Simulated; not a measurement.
Single-point calculation, with input and output: Rh

System: Rh (Fm-3m, 8 atoms in the cell).
Method: DFT, RPBE, plane waves, PAW, no spin polarisation.

The structure derives from an entry of the Crystallography Open Database.

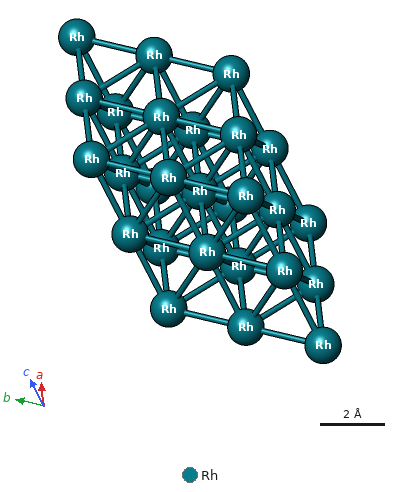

Figure 1. The structure as given in the input (ball-and-stick view of the cell of the calculation, seen at an oblique angle). Near neighbours in the crystal (not all of them lie inside the picture): Rh has 12 Rh at 2.71 Å.

## Results in brief

```tsv
quantity	value
outcome	converged
space group (tolerance 0.01 Å)	Fm-3m (225)
electrons treated	136
free energy	−51283.0161 eV
Fermi energy	21.871 eV
gap on the k-point mesh	none (metallic)
pressure	4.70 GPa
largest force (length of the vector)	under 0.001 eV/Å
hardware	2 threads of Intel Xeon @ 2.70GHz, 189 GiB of memory available, shared host
wall time	44 s (CPU time 87 s)
peak memory	0.82 GiB
```

Settings chosen away from the usual ones: hamiltonian.xc set to rpbe (from pbe); scf.eigensolver.kind set to davidson; basis.precision set to f64.

## Input
```yaml
crystal:
  lattice:
    - [-3.8299308238, 0.0, 3.8299308238]
    - [-3.8299308238, -3.8299308238, 0.0]
    - [0.0, -3.8299308238, 3.8299308238]
  atoms:
    - { symbol: Rh, position: [0.0, 0.5, 0.0] }
    - { symbol: Rh, position: [0.0, 0.0, 0.0] }
    - { symbol: Rh, position: [0.0, 0.5, 0.5] }
    - { symbol: Rh, position: [0.0, 0.0, 0.5] }
    - { symbol: Rh, position: [0.5, 0.5, 0.0] }
    - { symbol: Rh, position: [0.5, 0.0, 0.0] }
    - { symbol: Rh, position: [0.5, 0.5, 0.5] }
    - { symbol: Rh, position: [0.5, 0.0, 0.5] }
basis:
  ecutwfc: 420
  precision: f64
kpoints:
  mp_grid: { grid: [14, 14, 14] }
hamiltonian:
  xc: rpbe
scf:
  occupations: { method: gaussian, width: 0.15 }
  eigensolver: { kind: davidson }
output:
  forces: true
  eigenvalues: true
  stress: true
```

Launched with:
```bash
dft run input.yaml --threads 2 --pin off --max-ram 5120MiB --backend cpu --events-out ev --progress --plain --runs-dir out
```

## What the program printed
```
Engine: dft, x86_64-unknown-linux-gnu
Pseudopotentials: kind: paw
Pseudopotential: Rh, paw, valence charge 17, recommended cutoff 420 eV (normal), Rh.paw
Functional definition: RPBE
  parameter kappa = 0.804
  parameter beta = 0.06672455060314922
  exchange = rpbe_x(kappa = kappa, mu = beta*pi^2/3)
  correlation = pbe_c(beta = beta)
Crystal: 8 atoms, lattice volume = 112.358 Å³
Basis set: ecut = 420 eV, 2133 PW (Γ), exchange–correlation on 80×80×80 points (8 copies of the dense FFT grid, shifted against one another)
Bands: 82, of which v1, the nominal top of the filled ones, is band 68 counted from 1 (67 counted from 0)
Symmetry: 384 space group operations
Space group: Fm-3m (ITA 225), of the structure as read, at distance tolerance 4.8e-5 Å
k-points: 104 of 2744
Non-local potential: Rh, projectors of the file, l = 0: 3, l = 1: 2, l = 2: 2, l = 3: 1
PAW form: soft (Blöchl's): semilocal exchange-correlation on the pseudo side does not see the compensation charge
PAW frozen core: Rh, regenerated for the run's functional, and the local potential with it (the file was generated under x = pbe(κ = 0.804, μ = 0.2195149727645171), c = pbe(β = 0.06672455060314922))
PAW one-centre angular grid: Rh, 590 points (default); XC on 64 Gauss nodes
Initial density: superposition of atomic densities (neutral atoms: chi_scale 0, normalization atom), corrected by the library's trained network
Initial wavefunctions: pseudopotential atomic-orbital guess
Functional: x = rpbe, c = pbe(β = 0.06672455060314922)
SCF iter   1: F=—  HF=-51283.020256 eV  |F-HF|=—  |Δ(HF+E_count)|=         —  Δρ=5.14e-3  dr2=2.00e-2  ethr=1.77e-3  ⟨swp⟩=6.2  Hψ=32708  notcnv=0
preconditioner: auto → Kerker (q_TF=auto, 2.817 Å⁻¹)  [metal: Δε(μ)=0.002 eV  Ē_g=6.318 eV  σ=0.150 eV  W_gap=0.01  n_scr=50 (ndim 8)  ℏωp=29.7 eV  f_vac=0.000  D(μ)=10.93/eV (n_scr^D=136)]
SCF iter   2: F=—  HF=-51283.016094 eV  |F-HF|=—  |Δ(HF+E_count)|=   4.16e-3  Δρ=2.59e-3  dr2=4.58e-3  ethr=1.47e-5  ⟨swp⟩=3.0  Hψ=20044  notcnv=0
iter 3 solved again at ethr=6.42e-8 eV; its pass at ethr=3.37e-6 eV (dr2=8.73e-5 eV) is discarded
SCF iter   3: F=—  HF=-51283.016083 eV  |F-HF|=—  |Δ(HF+E_count)|=   1.04e-5  Δρ=4.80e-4  dr2=9.11e-5  ethr=6.42e-8  ⟨swp⟩=2.6  Hψ=35681  notcnv=0
SCF iter   4: F=—  HF=-51283.016130 eV  |F-HF|=—  |Δ(HF+E_count)|=   4.67e-5  Δρ=9.63e-5  dr2=1.03e-5  ethr=6.42e-8  ⟨swp⟩=3.0  Hψ=16151  notcnv=0
SCF iter   5: F=—  HF=-51283.016128 eV  |F-HF|=—  |Δ(HF+E_count)|=   1.69e-6  Δρ=2.86e-5  dr2=5.96e-7  ethr=7.54e-9  ⟨swp⟩=3.0  Hψ=21290  notcnv=0
SCF iter   6: F=-51283.016128 eV  HF=-51283.016128 eV  |F-HF|=2.34e-9  |Δ(HF+E_count)|=   8.56e-9  Δρ=4.40e-6  dr2=1.46e-8  ethr=4.38e-10  ⟨swp⟩=3.0  Hψ=16243  notcnv=0
the search or the solves at the SCF's close seem to have found levels that the self-consistency loop had missed (the run counts 1). By its estimate they hold under 1e-12 electrons; where the run keeps them, the occupations were computed again with them
SCF 1 converged in 6 iterations: F = -51283.016128 eV  dr2 = 1.46e-8
  Residual-converged pass: ⟨swp⟩=3.0  Hψ=19916  notcnv=0  max |occ|·‖R‖ = 6.6e-6 eV (tolerance 6.7e-6 eV)  dr2=1.42e-8  dr2_onsite=1.91e-10  max |Δocc| = 4.1e-9
  greatest PAW one-centre occupation: 1.000 electrons in one spin orbital (limit 2), on the Rh atom at site 7 (counted from 0), in its partial waves of l = 0
```

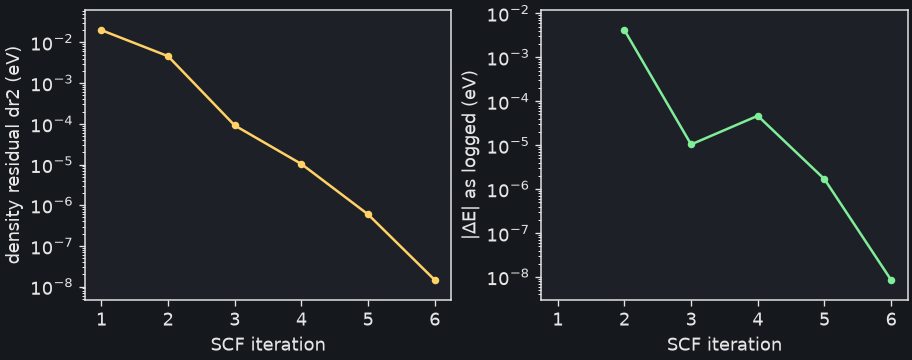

Figure 2. Convergence of the self-consistent field: density residual dr2 and size of the energy change against the SCF iteration. The residual falls at every step.

```
SCF converged after 6 iterations
Free energy (F): -51283.016128 eV
Harris-Foulkes:  -51283.016128 eV  (|F-HF|=2.34e-9)
Internal energy: -51282.893681 eV  (E = F + TS)
E sigma→0 (E₀):  -51282.954905 eV
Entropy (-TS):   -0.122447 eV (-15.306 meV/atom)
Fermi energy:    21.870877 eV
--- Per-component energies (eV) ---
  E_band       = -741.102767
  E_kinetic    = 4583.281915
  E_local      = -12712.112434  (includes V_loc(G=0)·N_el)
  E_nonlocal   = 2829.354974
  E_hartree    = 4474.201342
  E_xc         = -1776.025180
  E_vxc        = -2226.913191  (∫ρ·V_xc dr)
  E_paw        = -28753.628374  (= ΣΔE_a)
  E_vpaw       = -2163.124071  (= ΣTr[D̂ρ^β])
  E_aug_tail   = 0.007305  (compensation charges beyond the density's cutoff)
  E_ewald      = -19927.140343
  E_core_change = -0.832887  (= ΣΔE_core)
  E_smearing   = -0.122447  (= −TS)
  E_closure    = 0.000000  (closes the sum)
  Σ components = -51283.016128   (vs F -51283.016128, Δ=0.00e0)
--- Forces (eV/Å), atoms counted from 1 ---
  atom   1  Rh    -0.00000000    -0.00000000     0.00000000
  atom   2  Rh    -0.00000000     0.00000000     0.00000000
  atom   3  Rh    -0.00000000     0.00000000     0.00000000
  atom   4  Rh    -0.00000000     0.00000000     0.00000000
  atom   5  Rh    -0.00000000     0.00000000    -0.00000000
  atom   6  Rh     0.00000000     0.00000000     0.00000000
  atom   7  Rh     0.00000000     0.00000000     0.00000000
  atom   8  Rh     0.00000000     0.00000000     0.00000000
  max |Σ_I F_I| component: 1.76e-28 eV/Å
--- Stress (GPa, compression-positive) ---
        4.695785      -0.000000      -0.000000
        0.000000       4.695785       0.000000
       -0.000000      -0.000000       4.695785
  P = ⅓ Tr σ = 4.6958 GPa (46.958 kbar)
--- Band table (eV; the first three rows and the last of 104) ---
  k-point 0: bands = ["-56.9457", "-56.8426", "-56.8426", "-56.8426", "-56.8426", "-56.8089", "-56.8089", "-56.8089", "-25.1229", "-25.1229", "-25.1229", "-25.1229", "-25.0834", "-25.0834", "-25.0834", "-24.6926", "-24.6926", "-24.6926", "-24.6926", "-24.6926", "-24.6926", "-24.5370", "-24.5370", "-24.5370", "-24.5370", "-24.5370", "-24.5370", "-24.5370", "-24.5370", "-24.4425", "-24.4425", "-24.4425", "14.1004", "15.7601", "15.7601", "15.7601", "15.9443", "15.9443", "15.9443", "15.9443", "16.1220", "16.1220", "16.1220", "18.8235", "18.8235", "18.8235", "18.8235", "18.8235", "18.8235", "18.8235", "18.8235", "18.9003", "18.9003", "18.9003", "20.9078", "20.9078", "22.3848", "22.3848", "22.3848", "22.4179", "22.4179", "22.4179", "22.4179", "22.4179", "22.4179", "22.4179", "22.4179", "22.6473", "22.6473", "22.6473", "22.6473", "22.8213", "22.8213", "22.8213", "22.8213", "22.8213", "22.8213", "25.1397", "25.1397", "25.1397", "30.3237", "30.3237"]
  k-point 1: bands = ["-56.9444", "-56.8439", "-56.8422", "-56.8422", "-56.8422", "-56.8093", "-56.8093", "-56.8093", "-25.1193", "-25.1193", "-25.1193", "-25.1146", "-25.0792", "-25.0792", "-25.0792", "-24.6957", "-24.6957", "-24.6957", "-24.6907", "-24.6907", "-24.6907", "-24.5423", "-24.5423", "-24.5423", "-24.5389", "-24.5389", "-24.5389", "-24.5358", "-24.5358", "-24.4513", "-24.4436", "-24.4436", "14.1512", "15.7928", "15.7928", "15.7928", "15.9562", "15.9823", "15.9823", "15.9823", "16.1511", "16.1511", "16.1511", "18.7897", "18.7897", "18.7897", "18.8369", "18.8369", "18.8587", "18.8587", "18.8587", "18.8778", "18.9203", "18.9203", "20.8965", "20.8965", "21.8440", "21.8440", "21.8440", "22.3443", "22.3443", "22.3443", "22.3749", "22.3749", "22.4206", "22.4206", "22.4206", "22.4454", "22.6245", "22.6245", "22.6245", "22.7915", "22.7915", "22.7915", "23.2186", "23.2186", "23.2186", "25.2737", "25.2737", "25.2737", "30.3433", "30.3433"]
  k-point 2: bands = ["-56.9406", "-56.8478", "-56.8410", "-56.8410", "-56.8410", "-56.8106", "-56.8106", "-56.8106", "-25.1086", "-25.1086", "-25.1086", "-25.0902", "-25.0670", "-25.0670", "-25.0670", "-24.7042", "-24.7042", "-24.7042", "-24.6850", "-24.6850", "-24.6850", "-24.5580", "-24.5580", "-24.5580", "-24.5448", "-24.5448", "-24.5448", "-24.5323", "-24.5323", "-24.4771", "-24.4472", "-24.4472", "14.3009", "15.8873", "15.8873", "15.8873", "15.9896", "16.0925", "16.0925", "16.0925", "16.2398", "16.2398", "16.2398", "18.6934", "18.6934", "18.6934", "18.8147", "18.8762", "18.8762", "18.9639", "18.9639", "18.9639", "18.9772", "18.9772", "20.8665", "20.8665", "21.1830", "21.1830", "21.1830", "21.9155", "22.1471", "22.1471", "22.1471", "22.2057", "22.2057", "22.2057", "22.2507", "22.2507", "22.4286", "22.4286", "22.4286", "22.7282", "22.7282", "22.7282", "23.8710", "23.8710", "23.8710", "25.5655", "25.5655", "25.5655", "30.4053", "30.4053"]
  k-point 103: bands = ["-56.8698", "-56.8698", "-56.8643", "-56.8643", "-56.8215", "-56.8215", "-56.8161", "-56.8161", "-24.9376", "-24.9376", "-24.9257", "-24.9257", "-24.8619", "-24.8619", "-24.8558", "-24.8558", "-24.8316", "-24.8316", "-24.8306", "-24.8306", "-24.6384", "-24.6384", "-24.6299", "-24.6299", "-24.6075", "-24.6075", "-24.6041", "-24.6041", "-24.5384", "-24.5384", "-24.5284", "-24.5284", "16.8185", "16.8185", "17.0918", "17.0918", "17.3496", "17.3496", "17.5359", "17.5359", "17.5590", "17.5590", "17.6991", "17.6991", "18.0136", "18.0136", "18.0380", "18.0380", "18.2285", "18.2285", "18.2365", "18.2365", "18.7948", "18.7948", "19.0500", "19.0500", "20.4616", "20.4616", "20.4794", "20.4794", "20.5434", "20.5434", "20.5815", "20.5815", "20.6855", "20.6855", "20.7501", "20.7501", "21.7901", "21.7901", "22.1704", "22.1704", "22.3786", "22.3786", "22.9448", "22.9448", "27.3315", "27.3315", "28.3763", "28.3763", "32.4674", "32.4674"]
```

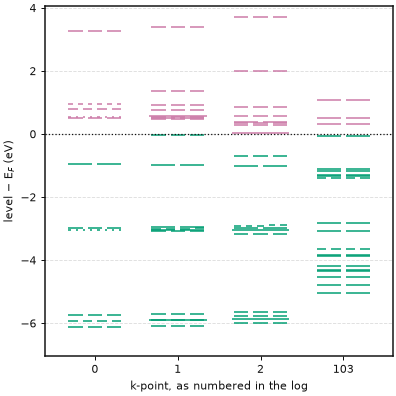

Figure 3. Kohn–Sham levels near the Fermi level (dotted) at the few k-points that the log prints; levels within 0.02 eV of each other stand side by side. The system is metallic on the full mesh.
